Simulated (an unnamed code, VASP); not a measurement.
## ZrO2 (Cubic zirconia): VASP beside the unnamed code

Wanted: the spread between two codes on one cell, functional and k mesh.

Calculated with the unnamed code; plane waves, with VASP 6.6.1 beside it; single point at r2SCAN.

The database entry behind the starting cell differs from later determinations by our own check (about 0.5 % short), so it need not match the best structure at ambient conditions.

### Step 1. Starting point

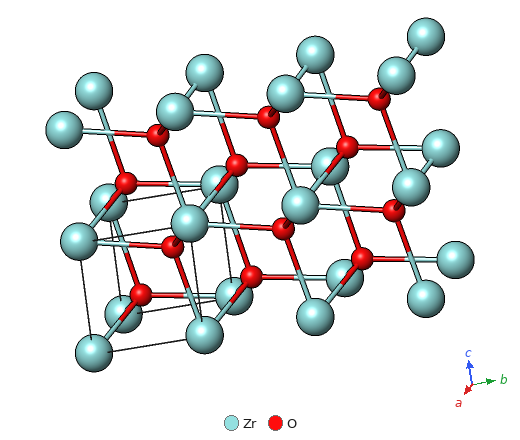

The cell as given, slightly off an axis (zirconium light teal, oxygen red). 1×3×2 cells are drawn. Some periodic images of atoms are drawn too.

### Step 2. The unnamed code: single point, r2SCAN

The unnamed code runs on its default PAW (the set named soft_2) files.

A single point gives forces, pressure and levels at one fixed geometry, so differences don't come from the geometry; what else differs is listed under the comparison.

Input file input.yaml:

```yaml
crystal:
  lattice:
    - [0.0, 2.535, 2.535]
    - [2.535, 0.0, 2.535]
    - [2.535, 2.535, 0.0]
  atoms:
    - { symbol: Zr, position: [-0.004495, 0.006895, 0.010705] }
    - { symbol: O, position: [0.254149, 0.263479, 0.23195] }
    - { symbol: O, position: [0.748774, 0.75153, 0.755904] }
hamiltonian:
  xc: r2scan
  pseudopotentials: { kind: paw }
kpoints:
  mp_grid: { grid: [9, 9, 9] }
scf:
  occupations: { method: fermi_dirac, width: 0.05 }
  n_extra_bands: 4
output:
  forces: true
  stress: true
  eigenvalues: true
```

Launch:

```sh
dft run input.yaml --threads 2 --pin off --max-ram 4608MiB --backend cpu --events-out ev --progress --plain --runs-dir out
```

Numbers of over 12 decimals in the logs are rounded to 6 here.

The program printed:

```text
scf.n_extra_bands = 4 over 12 filled bands (N_el = 24.0): the run solves 16 bands
Engine: dft, x86_64-unknown-linux-gnu
Pseudopotentials: kind: paw
Pseudopotential: Zr, paw, valence charge 12, recommended cutoff 500 eV (meta_gga), Zr.paw
Pseudopotential: O, paw, valence charge 6, recommended cutoff 500 eV (meta_gga), O.paw
Functional definition: r2SCAN
  parameter k0 = 0.174
  parameter k1 = 0.065
  parameter a1 = 4.9479
  exchange = r2scan_x(k0 = k0, k1 = k1, a1 = a1)
  correlation = r2scan_c
Crystal: 3 atoms, lattice volume = 32.581 Å³
Basis set: ecut = 500 eV, 869 PW (Γ), exchange–correlation on 108×108×108 points (64 copies of the dense FFT grid, shifted against one another)
Bands: 16, of which v1, the nominal top of the filled ones, is band 12 counted from 1 (11 counted from 0)
Symmetry: 1 space group operations
Space group: P1 (ITA 1), of the structure as read, at distance tolerance 3.2e-5 Å
k-points: 365 of 729 (time reversal used)
Non-local potential: Zr, projectors of the file, l = 0: 3, l = 1: 2, l = 2: 2, l = 3: 2
Non-local potential: O, projectors of the file, l = 0: 2, l = 1: 2, l = 2: 1
PAW form: soft (Blöchl's): semilocal exchange-correlation on the pseudo side does not see the compensation charge
PAW frozen core: Zr, regenerated for the run's functional (the file was generated under x = pbe(κ = 0.804, μ = 0.219515), c = pbe(β = 0.066725))
PAW frozen core: O, regenerated for the run's functional (the file was generated under x = pbe(κ = 0.804, μ = 0.219515), c = pbe(β = 0.066725))
PAW one-centre angular grid: Zr, 590 points (default); XC on 160 Gauss nodes
PAW one-centre angular grid: O, 302 points (default); XC on 160 Gauss nodes
Initial density: superposition of atomic densities (neutral atoms: chi_scale 0, normalization atom), corrected by the library's trained network
Initial wavefunctions: pseudopotential atomic-orbital guess
Functional: x = r2scan, c = r2scan; τ floored in thin density (d = 2e-4 eV/Å³)
SCF iter   1: F=—  HF=-5337.956414 eV  |F-HF|=—  |Δ(HF+E_count)|=         —  Δρ=1.63e-2  dr2=1.05e-1  dr2_τ=2.00e-1  ethr=1.77e-3  ⟨swp⟩=6.0  Hψ=29636  notcnv=0
preconditioner: auto → none  [insulator: Δε(μ)=4.313 eV  Ē_g=18.470 eV  σ=0.050 eV  W_gap=1.00  n_scr=14 (ndim 8)  ℏωp=30.5 eV  f_vac=0.023  D(μ)=0.00/eV (n_scr^D=0)  ε∞_Penn≈3.7]
SCF iter   2: F=—  HF=-5338.030846 eV  |F-HF|=—  |Δ(HF+E_count)|=   7.44e-2  Δρ=1.19e-2  dr2=2.54e-2  dr2_τ=9.78e-3  ethr=4.37e-4  ⟨swp⟩=2.8  Hψ=13487  notcnv=0
SCF iter   3: F=—  HF=-5338.024951 eV  |F-HF|=—  |Δ(HF+E_count)|=   5.89e-3  Δρ=3.34e-3  dr2=1.57e-3  dr2_τ=2.23e-4  ethr=1.06e-4  ⟨swp⟩=2.0  Hψ=9869  notcnv=0
SCF iter   4: F=—  HF=-5338.025262 eV  |F-HF|=—  |Δ(HF+E_count)|=   3.10e-4  Δρ=7.93e-4  dr2=7.88e-5  dr2_τ=2.00e-5  ethr=6.55e-6  ⟨swp⟩=3.0  Hψ=10654  notcnv=0
SCF iter   5: F=—  HF=-5338.025269 eV  |F-HF|=—  |Δ(HF+E_count)|=   6.91e-6  Δρ=9.53e-5  dr2=9.57e-7  dr2_τ=2.49e-7  ethr=3.28e-7  ⟨swp⟩=2.0  Hψ=8066  notcnv=0
SCF iter   6: F=—  HF=-5338.025270 eV  |F-HF|=—  |Δ(HF+E_count)|=   1.30e-6  Δρ=6.88e-5  dr2=1.32e-6  dr2_τ=1.56e-7  ethr=4.17e-10  ⟨swp⟩=7.4  Hψ=29928  notcnv=0
SCF iter   7: F=-5338.025270 eV  HF=-5338.025270 eV  |F-HF|=8.19e-10  |Δ(HF+E_count)|=   2.68e-7  Δρ=7.80e-6  dr2=8.64e-9  dr2_τ=2.46e-9  ethr=4.17e-10  ⟨swp⟩=3.2  Hψ=24119  notcnv=0
SCF 1 converged in 7 iterations: F = -5338.025270 eV  dr2 = 8.64e-9
  greatest PAW one-centre occupation: 0.990 electrons in one spin orbital (limit 2), on the Zr atom at site 0 (counted from 0), in its partial waves of l = 1
SCF converged after 7 iterations
Free energy (F): -5338.025270 eV
Harris-Foulkes:  -5338.025270 eV  (|F-HF|=8.19e-10)
Internal energy: -5338.025270 eV  (E = F + TS)
E sigma→0 (E₀):  -5338.025270 eV
Fermi energy:    14.022871 eV
--- Per-component energies (eV) ---
  E_band       = -75.922741
  E_kinetic    = 690.678651
  E_local      = -1132.094913  (includes V_loc(G=0)·N_el)
  E_nonlocal   = 169.359333
  E_hartree    = 375.039534
  E_xc         = -306.046518
  E_vxc        = -426.879427  (∫ρ·V_xc dr)
  E_paw        = -3289.629955  (= ΣΔE_a)
  E_vpaw       = -152.868479  (= ΣTr[D̂ρ^β])
  E_aug_tail   = 0.002124  (compensation charges beyond the density's cutoff)
  E_vtau       = 25.800054  (kinetic-family band-sum trace: ∫τ·v_τ [+ j·A + Jᵃ·Aᵃ] dr)
  E_ewald      = -1845.104901
  E_core_change = -0.228623  (= ΣΔE_core)
  E_smearing   = -0.000000  (= −TS)
  E_closure    = 0.000000  (closes the sum)
  Σ components = -5338.025270   (vs F -5338.025270, Δ=0.00e0)
--- Forces (eV/Å), atoms counted from 1 ---
  atom   1  Zr    -0.19874046    -0.11291304     0.04075537
  atom   2  O      0.37460222     0.50229384    -0.42381600
  atom   3  O     -0.17585847    -0.38936921     0.38305893
  max |Σ_I F_I| component: 1.16e-5 eV/Å
--- Stress (GPa, compression-positive) ---
        3.461101      -1.406265       1.594342
       -1.406265       3.595939       1.033190
        1.594342       1.033190       3.572750
  P = ⅓ Tr σ = 3.5433 GPa (35.433 kbar)
--- Band table (eV; the first three rows and the last of 365) ---
  k-point 0: bands = [... 8 lower, 6.7632, 11.3989, 11.4882, 11.4984, 15.9687, 15.9978, 19.2715, 21.9162]
  k-point 1: bands = [... 8 lower, 7.0896, 11.1237, 11.2879, 11.2984, 16.1791, 16.1987, 19.7356, 21.4012]
  k-point 2: bands = [... 8 lower, 7.8886, 10.5427, 10.8905, 10.8998, 16.5383, 16.5479, 19.7863, 21.3677]
  k-point 364: bands = [... 8 lower, 8.9838, 9.8407, 10.1870, 10.6861, 16.5069, 16.8405, 18.7565, 20.6553]
```

Wall time 14 s (2 threads of Intel Xeon Platinum 8375C at 2.90GHz (Ice Lake), shared host); peak memory 0.68 GiB.

In the SCF lines HF is the Harris–Foulkes energy and dr2 the Hartree energy of the density residual, in eV; the loop may stop once dr2 is under the threshold and the program's other checks hold. Hψ counts applications of the Hamiltonian.

The run ends at a pressure of 3.54 GPa, with forces up to 0.76 eV/Å.

### Step 3. VASP: single point, r2SCAN

The same cell, functional, mesh and smearing now go to VASP, with its own data sets and cutoff.

Lines of VASP's logs that name or quote its potential files are left out.

Input file INCAR:

```
SYSTEM = ZrO2
PREC = Accurate
ENCUT = 520
EDIFF = 1E-06
NELM = 100
ISMEAR = -1
SIGMA = 0.05
LREAL = .FALSE.
ALGO = Normal
METAGGA = R2SCAN
LASPH = .TRUE.
NBANDS = 18
LORBIT = 11
LWAVE = .FALSE.
LCHARG = .FALSE.
KPAR = 4
ISIF = 2
```

Input file POSCAR:

```
ZrO2
1.0
    0.0000000000      2.5350000000      2.5350000000
    2.5350000000      0.0000000000      2.5350000000
    2.5350000000      2.5350000000      0.0000000000
Zr O
1 2
Direct
   -0.0044950000      0.0068950000      0.0107050000
    0.2541490000      0.2634790000      0.2319500000
    0.7487740000      0.7515300000      0.7559040000
```

Input file KPOINTS:

```
Automatic mesh
0
Gamma
9 9 9
0 0 0
```

The projector-augmented-wave data sets are Zr_sv and O (PBE family, release 64).

Launch:

```sh
mpirun -np 4 vasp_std
```

The program printed:

```text
[banner, memory and clock lines left out]
running    4 mpi-ranks, on    1 nodes
 distrk:  each k-point on    1 cores,    4 groups
 distr:  one band on    1 cores,    1 groups

 POSCAR found type information on POSCAR ZrO
 POSCAR found :  2 types and       3 ions
|                                                                             |
|               ----> ADVICE to this user running VASP <----                  |
|                                                                             |
|     You enforced a specific xc type in the INCAR file but a different       |
|     [... a line on the potential file left out ...]
|     I HOPE YOU KNOW WHAT YOU ARE DOING!                                     |
|                                                                             |

 LDA part: xc-table for (None), standard interpolation
 POSCAR, INCAR and KPOINTS ok, starting setup
 FFT: planning ... GRIDC
 FFT: planning ... GRID_SOFT
 FFT: planning ... GRID
 WAVECAR not read
 entering main loop
       N       E                     dE             d eps       ncg     rms          rms(c)
DAV:   1     0.165124983790E+03    0.16512E+03   -0.14730E+04 13140   0.140E+03
DAV:   2    -0.520664244101E+02   -0.21719E+03   -0.21159E+03 16232   0.370E+02
DAV:   3    -0.615232027630E+02   -0.94568E+01   -0.94152E+01 18794   0.734E+01
DAV:   4    -0.618222388941E+02   -0.29904E+00   -0.29863E+00 18988   0.998E+00
DAV:   5    -0.618268186279E+02   -0.45797E-02   -0.45790E-02 17172   0.116E+00    0.257E+01
DAV:   6    -0.456231840647E+02    0.16204E+02   -0.15073E+01 15994   0.388E+01    0.725E+00
DAV:   7    -0.457927207694E+02   -0.16954E+00   -0.14307E+00 16250   0.967E+00    0.470E+00
DAV:   8    -0.458431140691E+02   -0.50393E-01   -0.50171E-01 13602   0.544E+00    0.158E+00
DAV:   9    -0.458197562104E+02    0.23358E-01   -0.14222E-01 13766   0.281E+00    0.570E-01
DAV:  10    -0.458202514064E+02   -0.49520E-03   -0.13411E-02 13246   0.117E+00    0.525E-01
DAV:  11    -0.458200118808E+02    0.23953E-03   -0.48736E-03 13722   0.600E-01    0.743E-02
DAV:  12    -0.458199455339E+02    0.66347E-04   -0.44414E-04 16866   0.179E-01    0.585E-02
DAV:  13    -0.458199415670E+02    0.39669E-05   -0.26181E-05 14132   0.479E-02    0.540E-03
DAV:  14    -0.458199411840E+02    0.38296E-06   -0.16932E-06  8964   0.898E-03
   1 F= -.45819941E+02 E0= -.45819941E+02  d E =-.525614E-10
```

OUTCAR, selected parts (step 3):

```text
ion  position               nearest neighbor table
   1  0.996  0.007  0.011-   2 2.16   2 2.17   2 2.18   3 2.18   3 2.18   3 2.21   3 2.22   2 2.28

  LATTYP: Found a face centered cubic cell.
 ALAT       =     5.0700000000

 Subroutine GETGRP returns: Found  1 space group operations
 (whereof  1 operations were pure point group operations)

The static configuration has the point symmetry C_1 .

 Found    365 irreducible k-points:

   k-points           NKPTS =    365   k-points in BZ     NKDIM =    365   number of bands    NBANDS=     18

   dimension x,y,z NGX =    28 NGY =   28 NGZ =   28
   dimension x,y,z NGXF=    56 NGYF=   56 NGZF=   56

   ENCUT  =  520.0 eV  38.22 Ry    6.18 a.u.   6.67  6.67  6.67*2*pi/ulx,y,z

   NELECT =      24.0000    total number of electrons

 k-points in reciprocal lattice and weights: Automatic mesh
   0.00000000  0.00000000  0.00000000       0.001
   0.11111111  0.00000000  0.00000000       0.003
   0.00000000  0.11111111  0.00000000       0.003
   0.00000000  0.00000000  0.11111111       0.003
   0.11111111  0.11111111  0.11111111       0.003
   0.22222222  0.00000000  0.00000000       0.003
   0.00000000  0.22222222  0.00000000       0.003
   0.00000000  0.00000000  0.22222222       0.003
   0.22222222  0.22222222  0.22222222       0.003
[...]
-0.44444444  0.22222222 -0.22222222       0.003
   0.22222222  0.44444444 -0.33333333       0.003

 average (electrostatic) potential at core
       1 -81.0248       2 -70.0554       3 -70.0477

 E-fermi :   8.0239

 k-point     1 :       0.0000    0.0000    0.0000
  band No.  band energies     occupation
    ...
      8       1.6187      2.00000
      9       1.7776      2.00000
     10       6.4165      2.00000
     11       6.5058      2.00000
     12       6.5160      2.00000
     13      10.9716      0.00000
     14      11.0008      0.00000
     15      14.2796      0.00000
     16      16.9403      0.00000
     17      17.2626      0.00000
    ...

 k-point     2 :       0.1111    0.0000    0.0000
  band No.  band energies     occupation
    ...
      8       1.8197      2.00000
      9       2.0394      2.00000
     10       6.1427      2.00000
     11       6.2635      2.00000
     12       6.2953      2.00000
     13      11.1937      0.00000
     14      11.2320      0.00000
     15      14.6390      0.00000
     16      16.6797      0.00000
     17      16.9148      0.00000
    ...

 k-point     3 :       0.0000    0.1111    0.0000
  band No.  band energies     occupation
    ...
      8       1.8183      2.00000
      9       2.0288      2.00000
     10       6.1374      2.00000
     11       6.2636      2.00000
     12       6.2870      2.00000
     13      11.1922      0.00000
     14      11.2433      0.00000
     15      14.6194      0.00000
     16      16.6973      0.00000
     17      16.9632      0.00000
    ...

  Total        0.7851818      0.8127907      0.8081441     -0.2946573      0.2162795      0.3339503
  in kB       38.6115213     39.9691979     39.7406995    -14.4898516     10.6356033     16.4220964
  external PRESSURE =      39.4404729 kB  Pullay stress =       0.0000000 kB

  energy-cutoff  :      520.00
  volume of cell :       32.58
      direct lattice vectors                 reciprocal lattice vectors
     0.000000000  2.535000000  2.535000000    -0.197238659  0.197238659  0.197238659
     2.535000000  0.000000000  2.535000000     0.197238659 -0.197238659  0.197238659
     2.535000000  2.535000000  0.000000000     0.197238659  0.197238659 -0.197238659

 POSITION                                       TOTAL-FORCE (eV/Angst)
 -----------------------------------------------------------------------------------
      0.04462      2.55074      2.54108        -0.203228     -0.115457      0.041112
      1.25591      1.23226      1.31219         0.378357      0.506609     -0.426186
      3.82135      3.81436      3.80327        -0.175128     -0.391152      0.385074
 -----------------------------------------------------------------------------------
    total drift:                               -0.000180      0.001689     -0.001554

  FREE ENERGIE OF THE ION-ELECTRON SYSTEM (eV)
  ---------------------------------------------------
  free  energy   TOTEN  =       -45.8199411840 eV

  energy  without entropy=      -45.8199411840  energy(sigma->0) =      -45.81994118

 total charge
# of ion       s       p       d       tot
------------------------------------------
    1        2.164   6.055   1.257   9.475
    2        1.571   3.578   0.000   5.149
    3        1.571   3.577   0.000   5.147
--------------------------------------------------
tot          5.305  13.209   1.257  19.771

[... 3 further parts left out ...]
```

The run ends at a pressure of 3.94 GPa, with forces up to 0.76 eV/Å.

### Step 4. Differences

Known differences besides the PAW data sets themselves: VASP keeps PBE cores, the unnamed code makes them for the functional; the cutoff is 500 eV in the unnamed code and 520 eV in VASP. Total energies have different zeros and are not compared.

The two programs side by side:

```csv
quantity,unnamed code,VASP,difference
pressure (GPa),3.54,3.94,-0.40
gap on the k mesh (eV),3.971,3.956,+0.015
```

Forces (eV/Å; atoms numbered as in POSCAR):

| atom | unnamed code x, y, z | VASP x, y, z |
| --- | --- | --- |
| Zr1 | -0.199, -0.113, 0.041 | -0.203, -0.115, 0.041 |
| O2 | 0.375, 0.502, -0.424 | 0.378, 0.507, -0.426 |
| O3 | -0.176, -0.389, 0.383 | -0.175, -0.391, 0.385 |

The forces differ by 2.8 meV/Å r.m.s., which is 0.9 % of the r.m.s. force of 0.33 eV/Å (both taken over all components). The unnamed code's pressure holds a Pulay correction of 0.14 GPa; VASP's holds none.

### Step 5. What came out

| Item | Value |
| --- | --- |
| r.m.s. force difference (single point, r2SCAN) | 0.87 % of the r.m.s. force |

In words: The r.m.s. force difference is 0.87 % of the r.m.s. force (single point, r2SCAN), within the 3 % picked in this series as the mark of a large difference. Differences of this kind measure data sets and numerical settings, not the functional's error against experiment.

[Lines on the potential files, build, host, timing and source positions are cut from VASP's logs without a mark.]

[Logs are printed without paths, hosts, clocks, repeated set-up lines and the standing remarks that a program may print on its own settings, such as how far it seeks lower states.]

[Hosts, paths, dates, database ids (printed as entryN), source tags and the programs' standing remarks are cut or masked in the printed files.]
